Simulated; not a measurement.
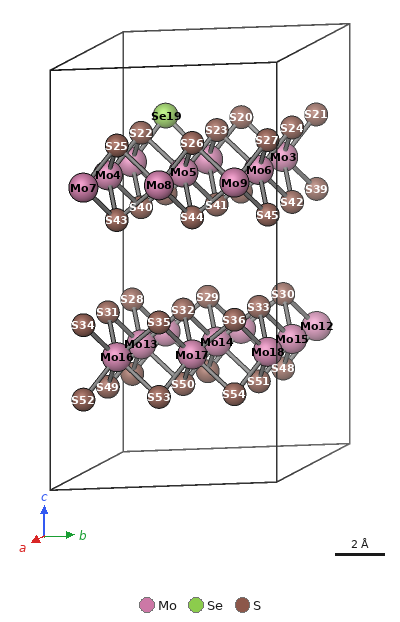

Figure 1. The structure (ball-and-stick view of the cell of the calculation, with the vacuum cut short, seen slightly off an axis; atoms are numbered from 1 in the order of the input). An atom can appear more than once, as a periodic image.

## Run report: Mo$_{18}$SeS$_{35}$, single-point calculation (part 1 of 3)

Mo$_{18}$SeS$_{35}$ (defect cell, 54 atoms in the cell), computed with DFT PBE, scalar-relativistic, plane waves, PAW, spin-polarised.

The structure derives from a Materials Project entry. Figures and captions count atoms from 1; the log counts them from 0 in places.

**The input**
```yaml
crystal:
  lattice:
    - [9.553624, 0.0, 0.0]
    - [-4.776812, 8.273681, 0.0]
    - [0.0, 0.0, 21.670535]
  atoms:
    - { symbol: Mo, position: [0.2232626075, 0.1100876002, 0.1694791385], spin: 0.2 }
    - { symbol: Mo, position: [0.2233270106, 0.4466121827, 0.1694688118], spin: 0.2 }
    - { symbol: Mo, position: [0.2222070433, 0.7777243938, 0.1686647011] }
    - { symbol: Mo, position: [0.5556065675, 0.1111345328, 0.1686640075] }
    - { symbol: Mo, position: [0.5557393618, 0.4446126864, 0.168916532] }
    - { symbol: Mo, position: [0.555588742, 0.7777387961, 0.1686561146] }
    - { symbol: Mo, position: [0.886790439, 0.110059037, 0.1694824003], spin: 0.2 }
    - { symbol: Mo, position: [0.8888673046, 0.4445503703, 0.1689306984] }
    - { symbol: Mo, position: [0.8887603703, 0.777605743, 0.16892799] }
    - { symbol: Mo, position: [0.1110640799, 0.2222627999, 0.831051926] }
    - { symbol: Mo, position: [0.1110684114, 0.5555934695, 0.8310539261] }
    - { symbol: Mo, position: [0.1110667012, 0.8889257752, 0.8310538161] }
    - { symbol: Mo, position: [0.4443988967, 0.2222593095, 0.8310534322] }
    - { symbol: Mo, position: [0.4443964984, 0.5555963415, 0.8310534949] }
    - { symbol: Mo, position: [0.4443993001, 0.8889241635, 0.8310556904] }
    - { symbol: Mo, position: [0.7777324291, 0.2222579732, 0.8310543074] }
    - { symbol: Mo, position: [0.7777324784, 0.5555930833, 0.8310541077] }
    - { symbol: Mo, position: [0.7777285328, 0.8889276224, 0.8310544768] }
    - { symbol: Se, position: [0.111127869, 0.2223275328, 0.2494510338], spin: 0.2 }
    - { symbol: S, position: [0.1109791363, 0.5569173395, 0.2410977623] }
    - { symbol: S, position: [0.1109181062, 0.8873211693, 0.2410741437] }
    - { symbol: S, position: [0.4460133466, 0.222453014, 0.2410660604] }
    - { symbol: S, position: [0.4459884234, 0.5569530387, 0.2410925744] }
    - { symbol: S, position: [0.4444671928, 0.8888578027, 0.2407172211] }
    - { symbol: S, position: [0.7764553665, 0.2224180327, 0.2410932591] }
    - { symbol: S, position: [0.7777629183, 0.5555593057, 0.2410134367] }
    - { symbol: S, position: [0.7763778984, 0.8873486825, 0.2410916575] }
    - { symbol: S, position: [0.2221741456, 0.1111514235, 0.9031684936] }
    - { symbol: S, position: [0.2221760676, 0.444480514, 0.9031700538] }
    - { symbol: S, position: [0.2221769032, 0.777813514, 0.9031716285] }
    - { symbol: S, position: [0.5555102374, 0.1111479947, 0.9031713681] }
    - { symbol: S, position: [0.5555065663, 0.4444830808, 0.9031691618] }
    - { symbol: S, position: [0.5555087826, 0.7778140801, 0.9031727172] }
    - { symbol: S, position: [0.8888463151, 0.1111506229, 0.9031705963] }
    - { symbol: S, position: [0.8888459029, 0.4444810024, 0.9031702954] }
    - { symbol: S, position: [0.8888431753, 0.7778178627, 0.9031701766] }
    - { symbol: S, position: [0.1111182026, 0.222264077, 0.0986901306] }
    - { symbol: S, position: [0.1111125326, 0.5552323343, 0.0967804385] }
    - { symbol: S, position: [0.1110691751, 0.8891366001, 0.0968125889] }
    - { symbol: S, position: [0.4442037654, 0.2222813226, 0.0968026037] }
    - { symbol: S, position: [0.4441789498, 0.555284773, 0.0967646061] }
    - { symbol: S, position: [0.444473458, 0.8888633094, 0.0964806508] }
    - { symbol: S, position: [0.7781578696, 0.2222721154, 0.0968027474] }
    - { symbol: S, position: [0.7778115683, 0.5555631416, 0.0967440834] }
    - { symbol: S, position: [0.7780981395, 0.8891906735, 0.0967875598] }
    - { symbol: S, position: [0.222175651, 0.1111480178, 0.7589429289] }
    - { symbol: S, position: [0.2221775677, 0.4444858597, 0.7589415274] }
    - { symbol: S, position: [0.2221803442, 0.7778155793, 0.7589447652] }
    - { symbol: S, position: [0.5555093538, 0.1111440894, 0.7589453323] }
    - { symbol: S, position: [0.5555095806, 0.444484925, 0.7589440732] }
    - { symbol: S, position: [0.5555086993, 0.7778176684, 0.7589439365] }
    - { symbol: S, position: [0.8888393015, 0.1111467007, 0.7589428919] }
    - { symbol: S, position: [0.8888445864, 0.4444815173, 0.758944883] }
    - { symbol: S, position: [0.8888413718, 0.7778166684, 0.7589450321] }
magnetization:
  spin_polarized: true
basis:
  ecutwfc: 420
  fft_grid_basis: typed
kpoints:
  mp_grid: { grid: [3, 3, 1] }
hamiltonian:
  xc: pbe
  pseudopotentials: { kind: paw }
scf:
  occupations: { method: gaussian, width: 0.05 }
output:
  forces: true
  stress: false
  eigenvalues: true
  bader: true
  write_density: true
  volumetric_format: npy
  populations: true
```

Run as:
```bash
dft run input.yaml --threads 8 --pin off --max-ram 16384MiB --backend cpu --events-out ev --progress --plain --runs-dir out
```

**Output**
```
Engine: dft, aarch64-unknown-linux-gnu
Pseudopotentials: kind: paw
Pseudopotential: Mo, paw, valence charge 14, recommended cutoff 420 eV (normal), Mo.paw
Pseudopotential: Se, paw, valence charge 16, recommended cutoff 420 eV (normal), Se.paw
Pseudopotential: S, paw, valence charge 6, recommended cutoff 420 eV (normal), S.paw
Functional definition: PBE
  parameter kappa = 0.804
  parameter beta = 0.06672455060314922
  exchange = pbe_x(kappa = kappa, mu = beta*pi^2/3)
  correlation = pbe_c(beta = beta)
Crystal: 54 atoms, lattice volume = 1712.918 Å³
Basis set: ecut = 420 eV, 33385 PW (Γ), exchange–correlation on 128×128×300 points (8 copies of the dense FFT grid, shifted against one another)
Bands: 294, of which v1, the nominal top of the filled ones, is band 239 counted from 1 (238 counted from 0)
Symmetry: 1 space group operations
Space group: P1 (ITA 1), of the structure as read, at distance tolerance 1.2e-4 Å
Magnetic group: BNS 1.1 (UNI 1), of the structure as read, at distance tolerance 1.2e-4 Å
k-points: 5 of 9 (time reversal used)
Non-local potential: Mo, projectors of the file, l = 0: 3, l = 1: 2, l = 2: 2, l = 3: 1
Non-local potential: Se, projectors of the file, l = 0: 2, l = 1: 2, l = 2: 3, l = 3: 1
Non-local potential: S, projectors of the file, l = 0: 2, l = 1: 2, l = 2: 2
PAW form: soft (Blöchl's): semilocal exchange-correlation on the pseudo side does not see the compensation charge
PAW one-centre angular grid: Mo, 590 points (default); XC on 64 Gauss nodes
PAW one-centre angular grid: Se, 590 points (default); XC on 64 Gauss nodes
PAW one-centre angular grid: S, 110 points (default); XC on 64 Gauss nodes
Starting moments: Σ|m| = 0.8 μB on 4 of 54 sites
Initial wavefunctions: pseudopotential atomic-orbital guess
Functional: x = pbe(κ = 0.804, μ = 0.2195149727645171), c = pbe(β = 0.06672455060314922)
SCF iter   1: F=—  HF=-126323.326698 eV  |F-HF|=—  |Δ(HF+E_count)|=         —  Δρ=3.32e-2 (↑3.32e-2 ↓3.28e-2)  dr2=1.15e2  dr2_m=2.47e-2  M=0.000 μB ∫|m|=0.206 μB  β_m=0.30  ethr=3.10e-3  ⟨swp⟩=7.2  Hψ=13241  notcnv=0
Mixer restart at iter 1: flushing history
preconditioner: auto → Resta (q_TF=auto, 2.205 Å⁻¹)  ε∞=4.6  [insulator: Δε(μ)=1.613 eV  Ē_g=8.491 eV  σ=0.050 eV  W_gap=1.00  n_scr=332 (ndim 8)  ℏωp=16.1 eV  f_vac=0.398  D(μ)=0.00/eV (n_scr^D=0)  ε∞_Penn≈4.6  vacuum switching on, ρ_ref=5.2e-3 e/Å³]
spin=Collinear: Resta preconditioning applied to the charge; magnetization (m = ρ↑ − ρ↓) channel mixes plain (no charge-response kernel on spin).
SCF iter   2: F=—  HF=-126301.639431 eV  |F-HF|=—  |Δ(HF+E_count)|=    2.17e1  Δρ=1.41e-2 (↑1.41e-2 ↓1.36e-2)  dr2=1.52e1  dr2_m=1.38e-2  M=0.000 μB ∫|m|=0.132 μB  β_m=0.35  ethr=3.10e-3  ⟨swp⟩=3.0  Hψ=5846  notcnv=0  defer=402
SCF iter   3: F=—  HF=-126298.338326 eV  |F-HF|=—  |Δ(HF+E_count)|=    3.30e0  Δρ=7.52e-3 (↑7.52e-3 ↓7.43e-3)  dr2=4.33e0  dr2_m=5.36e-3  M=0.000 μB ∫|m|=0.085 μB  β_m=0.55  ethr=3.10e-3  ⟨swp⟩=2.3  Hψ=4121  notcnv=0  defer=410
SCF iter   4: F=—  HF=-126297.510050 eV  |F-HF|=—  |Δ(HF+E_count)|=   8.28e-1  Δρ=2.70e-3 (↑2.70e-3 ↓2.64e-3)  dr2=7.06e-1  dr2_m=3.92e-4  M=0.000 μB ∫|m|=0.038 μB  β_m=0.56  ethr=9.06e-4  ⟨swp⟩=2.6  Hψ=4350  notcnv=0  defer=410
SCF iter   5: F=—  HF=-126297.450099 eV  |F-HF|=—  |Δ(HF+E_count)|=   6.00e-2  Δρ=1.21e-3 (↑1.20e-3 ↓1.21e-3)  dr2=2.13e-1  dr2_m=3.29e-5  M=0.000 μB ∫|m|=0.019 μB  β_m=0.55  ethr=1.48e-4  ⟨swp⟩=3.0  Hψ=4738  notcnv=0  defer=410
SCF iter   6: F=—  HF=-126297.432301 eV  |F-HF|=—  |Δ(HF+E_count)|=   1.78e-2  Δρ=4.44e-4 (↑4.44e-4 ↓4.40e-4)  dr2=3.16e-2  dr2_m=5.23e-6  M=0.000 μB ∫|m|=0.011 μB  β_m=0.65  ethr=4.46e-5  ⟨swp⟩=2.0  Hψ=4160  notcnv=0  defer=410
SCF iter   7: F=—  HF=-126297.434119 eV  |F-HF|=—  |Δ(HF+E_count)|=   1.82e-3  Δρ=3.51e-4 (↑3.51e-4 ↓3.49e-4)  dr2=2.43e-2  dr2_m=6.89e-7  M=0.000 μB ∫|m|=0.004 μB  β_m=0.57  ethr=6.62e-6  ⟨swp⟩=2.1  Hψ=4485  notcnv=0  defer=410
SCF iter   8: F=—  HF=-126297.432700 eV  |F-HF|=—  |Δ(HF+E_count)|=   1.42e-3  Δρ=1.59e-4 (↑1.59e-4 ↓1.59e-4)  dr2=3.42e-3  dr2_m=3.86e-7  M=0.000 μB ∫|m|=0.002 μB  β_m=0.64  ethr=5.09e-6  ⟨swp⟩=2.0  Hψ=4200  notcnv=0  defer=410
SCF iter   9: F=—  HF=-126297.433055 eV  |F-HF|=—  |Δ(HF+E_count)|=   3.55e-4  Δρ=4.65e-5 (↑4.61e-5 ↓4.65e-5)  dr2=3.47e-4  dr2_m=1.48e-8  M=0.000 μB ∫|m|=0.001 μB  β_m=0.72  ethr=7.15e-7  ⟨swp⟩=2.0  Hψ=4266  notcnv=0  defer=410
SCF iter  10: F=—  HF=-126297.433053 eV  |F-HF|=—  |Δ(HF+E_count)|=   1.84e-6  Δρ=2.08e-5 (↑2.08e-5 ↓2.08e-5)  dr2=1.10e-4  dr2_m=1.78e-9  M=0.000 μB ∫|m|=0.000 μB  β_m=0.66  ethr=7.25e-8  ⟨swp⟩=2.0  Hψ=4404  notcnv=0  defer=410
SCF iter  11: F=—  HF=-126297.433050 eV  |F-HF|=—  |Δ(HF+E_count)|=   2.94e-6  Δρ=1.44e-5 (↑1.44e-5 ↓1.44e-5)  dr2=3.30e-5  dr2_m=1.22e-9  M=0.000 μB ∫|m|=0.000 μB  β_m=0.63  ethr=2.29e-8  ⟨swp⟩=2.0  Hψ=3900  notcnv=0  defer=410
SCF iter  12: F=—  HF=-126297.433064 eV  |F-HF|=—  |Δ(HF+E_count)|=   1.42e-5  Δρ=9.26e-6 (↑9.20e-6 ↓9.26e-6)  dr2=1.51e-5  dr2_m=4.80e-10  M=0.000 μB ∫|m|=0.000 μB  β_m=0.56  ethr=6.90e-9  ⟨swp⟩=2.0  Hψ=4097  notcnv=0  defer=410
SCF iter  13: F=—  HF=-126297.433065 eV  |F-HF|=—  |Δ(HF+E_count)|=   3.89e-7  Δρ=3.40e-6 (↑3.40e-6 ↓3.40e-6)  dr2=1.76e-6  dr2_m=1.50e-10  M=0.000 μB ∫|m|=0.000 μB  β_m=0.64  ethr=3.16e-9  ⟨swp⟩=2.0  Hψ=3902  notcnv=0  defer=410
SCF iter  14: F=—  HF=-126297.433065 eV  |F-HF|=—  |Δ(HF+E_count)|=   5.86e-7  Δρ=2.62e-6 (↑2.62e-6 ↓2.61e-6)  dr2=1.26e-6  dr2_m=2.56e-11  M=0.000 μB ∫|m|=0.000 μB  β_m=0.53  ethr=3.69e-10  ⟨swp⟩=2.0  Hψ=4343  notcnv=0  defer=410
SCF iter  15: F=—  HF=-126297.433065 eV  |F-HF|=—  |Δ(HF+E_count)|=   8.50e-8  Δρ=7.22e-7 (↑7.13e-7 ↓7.22e-7)  dr2=4.37e-8  dr2_m=1.39e-11  M=0.000 μB ∫|m|=0.000 μB  β_m=0.60  ethr=2.64e-10  ⟨swp⟩=2.0  Hψ=3714  notcnv=0  defer=410
SCF iter  16: F=-126297.433065 eV  HF=-126297.433065 eV  |F-HF|=5.13e-8  |Δ(HF+E_count)|=   5.10e-8  Δρ=6.18e-7 (↑6.17e-7 ↓6.18e-7)  dr2=5.69e-8  dr2_m=1.66e-12  M=0.000 μB ∫|m|=0.000 μB  ethr=9.13e-12  ⟨swp⟩=11.0  Hψ=15759  notcnv=0
SCF 1 converged in 16 iterations: F = -126297.433065 eV  dr2 = 5.69e-8
  greatest PAW one-centre occupation: 1.000 electrons in one spin orbital (limit 2), on the Se atom at site 18 (counted from 0), in its partial waves of l = 2
```

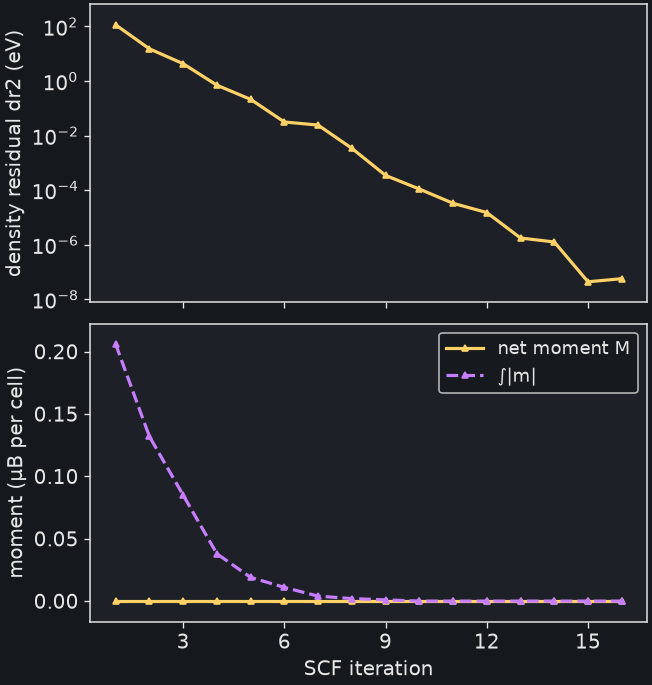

Figure 2. Convergence of the self-consistent field: density residual dr2 and magnetic moment against the SCF iteration. The residual falls almost steadily, with no more than small rises. The net moment stays at 0.0 μB per cell, and ∫|m| falls to zero.

```
WARN: the starting moments were not kept: the SCF closed with an absolute magnetisation of 5.9e-6 μB, where they sum to 0.8 μB in size (4 sites). That is at most 0.1 of that sum. Measured as dr2_m measures the in/out step, that magnetisation stands 6.9e-13 eV from none, at or under the dr2_threshold of 1.0e-7 eV: it is no larger than a step whose dr2_m would equal this threshold. The system may hold no moment; this SCF shows only that its start led to no more than that. To try another start: raise the starting moments (crystal.atoms[].spin, magnetization.per_species, magnetization.initial_magnetization, or on a non-collinear deck that types none of these the spinor_matrix: blocks that start its atoms; where the total moment is fixed, keep their sum and leave initial_magnetization as it is; typed ones take the place of any that the run laid by itself, positive ones on a crystal's lanthanoids without a Hubbard term where scf.initial_density.shell_occupations: [] is typed) or, if the notice of its spin-set hold's release reads "site moments contracting" or "site moments show no strong build", lengthen the hold (scf.mixing.spin_hold: { on: { confirm: 4 } }). Each may lead to a state that holds a moment. A second SCF, from the converged charge density, with the starting moments and any scf.initial_density.shell_occupations laid on it anew, would have followed, and was not run: the deck does not ask for one (magnetization.retry_lost_moments is false, the default). To let it run, set magnetization.retry_lost_moments: true and run the deck again, where that key's refused combinations let it; where memory then withholds it, that run's warning says so.
SCF converged after 16 iterations
Magnetization: 0.0000 μB (239.0000 up, 239.0000 down)
Absolute magnetization: 0.0000 μB (∫|ρ↑−ρ↓|, with the PAW one-centre terms)
Spin contamination: 0.0000 ħ² per cell (⟨S²⟩ above its minimum at these occupations)
Per-site moments (μB) at R_I (Å): [(-5.267670734215378e-7, 0.9932474835498913), (-5.29739058525314e-7, 0.9932603002658096), (1.602775007224193e-7, 0.9935532523954371), (1.3677999095139297e-7, 0.9936395886095639), (1.5885966960341656e-7, 0.9947512509645333), (1.6071156877406242e-7, 0.993517521839462), (-5.264513460341842e-7, 0.9932841744841442), (1.4558991992535974e-7, 0.994902601186856), (1.401751798904489e-7, 0.9947443524221883), (-1.435164683686435e-8, 0.9953446557788467), (5.839617287823265e-9, 0.9953384456234776), (-2.2884208445475285e-8, 0.9953423097398939), (1.342001643652953e-8, 0.9953415850395653), (-2.0042362344718628e-8, 0.9953387108354452), (-3.398906082039733e-8, 0.9953372978290919), (-2.7392330020394294e-8, 0.9953398851803014), (-1.0481642722866637e-8, 0.9953417884475363), (9.889453086510149e-9, 0.9953405158478945), (7.713841617625174e-8, 1.047429591360702), (4.5874592363400575e-8, 0.9935532523954371), (4.538121867689298e-8, 0.993619622390091), (4.780760362238506e-8, 0.9936441136903909), (4.307491926294598e-8, 0.993517521839462), (-4.5128539297160256e-8, 0.9951082983723727), (4.82729990829116e-8, 0.9936395886095639), (1.8599174395482776e-9, 0.9947443524221883), (4.722554143860518e-8, 0.9935208855429364), (7.765113826850425e-9, 0.9953794777077567), (8.076243089996361e-9, 0.9953748865284723), (7.88004646784234e-9, 0.9953784310870606), (8.06270298707985e-9, 0.9953806490459065), (6.967717109261932e-9, 0.995379283859066), (8.206317846094611e-9, 0.9953773722349368), (8.0927168151422e-9, 0.9953774440279611), (7.91025992281801e-9, 0.9953803599493148), (5.388511260344977e-9, 0.9953822661872779), (1.7304836068910179e-7, 0.9932474835498913), (4.750595341934763e-8, 0.9947409683852442), (4.667504596840221e-8, 0.9947064937284811), (4.8469406812848894e-8, 0.9947588509781391), (4.493844943652791e-8, 0.9946838055676094), (-4.660713364371558e-8, 0.9957683628093256), (4.889856127089256e-8, 0.9947624989551656), (8.41561626031114e-10, 0.9953047879390947), (4.756834838371831e-8, 0.9946955735219989), (6.410182738545942e-9, 0.9953485368447063), (7.0845556325937435e-9, 0.9953432978159642), (7.3851343160484225e-9, 0.9953384456234776), (6.767919046370434e-9, 0.9953396970470382), (4.254450507225003e-9, 0.995345556543887), (5.858245220775596e-9, 0.9953372978290919), (7.437650391381255e-9, 0.9953411913886916), (5.7517464130755486e-9, 0.9953422284148739), (4.908593317223593e-9, 0.9953417884475363)]
Free energy (F): -126297.433065 eV
Harris-Foulkes:  -126297.433065 eV  (|F-HF|=5.13e-8)
Internal energy: -126297.433065 eV  (E = F + TS)
E sigma→0 (E₀):  -126297.433065 eV
Fermi energy:    4.129554 eV
--- Per-component energies (eV) ---
  E_band       = -6506.227345
  E_kinetic    = 11802.114466
  E_local      = -186245.460126  (includes V_loc(G=0)·N_el)
  E_nonlocal   = 2959.607836
  E_hartree    = 87401.674113
  E_xc         = -6812.774664
  E_vxc        = -7290.327084  (∫ρ·V_xc dr)
  E_paw        = -80537.864477  (= ΣΔE_a)
  E_vpaw       = -2535.500490  (= ΣTr[D̂ρ^β])
  E_aug_tail   = 0.000179  (compensation charges beyond the density's cutoff)
  E_ewald      = 45135.269607
  E_smearing   = -0.000000  (= −TS)
  E_closure    = -0.000000  (closes the sum)
  Σ components = -126297.433065   (vs F -126297.433065, Δ=0.00e0)
--- Forces (eV/Å), atoms counted from 1 ---
  atom   1  Mo     0.00603235    -0.00263585     0.00242452
  atom   2  Mo    -0.00087729    -0.00291109     0.00332032
  atom   3  Mo    -0.00118868     0.00484874    -0.00134539
  atom   4  Mo    -0.00242510     0.00187020    -0.00052570
  atom   5  Mo     0.00412307    -0.01020311    -0.00080010
  atom   6  Mo    -0.00514236     0.00563025    -0.00020176
  atom   7  Mo    -0.00045602     0.00129018     0.00314264
  atom   8  Mo    -0.00497483    -0.00135167    -0.00065374
  atom   9  Mo     0.00706243     0.00211353    -0.00080472
  atom  10  Mo     0.00035813    -0.00035259    -0.00034386
  atom  11  Mo    -0.00027476    -0.00006087    -0.00011768
  atom  12  Mo    -0.00028866     0.00023662    -0.00006584
  atom  13  Mo    -0.00024294     0.00003252    -0.00010102
  atom  14  Mo     0.00040893    -0.00033962    -0.00013460
  atom  15  Mo    -0.00024082     0.00027710    -0.00010913
  atom  16  Mo    -0.00009642     0.00012536    -0.00008599
  atom  17  Mo    -0.00014436     0.00010186    -0.00015703
  atom  18  Mo     0.00052153    -0.00002076    -0.00010137
  atom  19  Se     0.00396191    -0.00552126    -0.00481428
  atom  20  S     -0.00202073     0.00292929    -0.00153327
  atom  21  S      0.00065989     0.00186869     0.00144573
  atom  22  S      0.00135043    -0.00205215     0.00162082
  atom  23  S      0.00252156     0.00069437    -0.00153529
  atom  24  S     -0.00134151     0.00215870     0.00187429
  atom  25  S     -0.00348378    -0.00111034    -0.00093910
  atom  26  S      0.00178046     0.00029888     0.00208524
  atom  27  S      0.00234752    -0.00067443    -0.00002248
  atom  28  S      0.00005909     0.00000657     0.00021427
  atom  29  S     -0.00005735    -0.00012753     0.00005628
  atom  30  S     -0.00017856     0.00007489    -0.00010636
  atom  31  S     -0.00013095     0.00014974    -0.00010149
  atom  32  S      0.00018618    -0.00011775     0.00009648
  atom  33  S      0.00005055     0.00002530    -0.00024618
  atom  34  S      0.00005322     0.00004823    -0.00000424
  atom  35  S     -0.00015749     0.00006144    -0.00001465
  atom  36  S      0.00010419    -0.00009170    -0.00002715
  atom  37  S      0.00175278    -0.00219325     0.00517520
  atom  38  S     -0.00258920     0.00274670     0.00128118
  atom  39  S     -0.00060073     0.00265132    -0.00227284
  atom  40  S     -0.00179393    -0.00115613    -0.00035154
  atom  41  S      0.00167765    -0.00091127     0.00227515
  atom  42  S     -0.00257947     0.00232290     0.00044348
  atom  43  S     -0.00412008    -0.00049806    -0.00129330
  atom  44  S     -0.00076157     0.00060697     0.00117722
  atom  45  S      0.00106125    -0.00080501     0.00010621
  atom  46  S      0.00011848     0.00001442    -0.00077380
```

Run time: the run behind this (54 atoms in its input) took 5.5 min of wall time on 8 threads of Arm Neoverse V2, with a peak memory of 11 GiB. The host was shared, and the program was a development build.
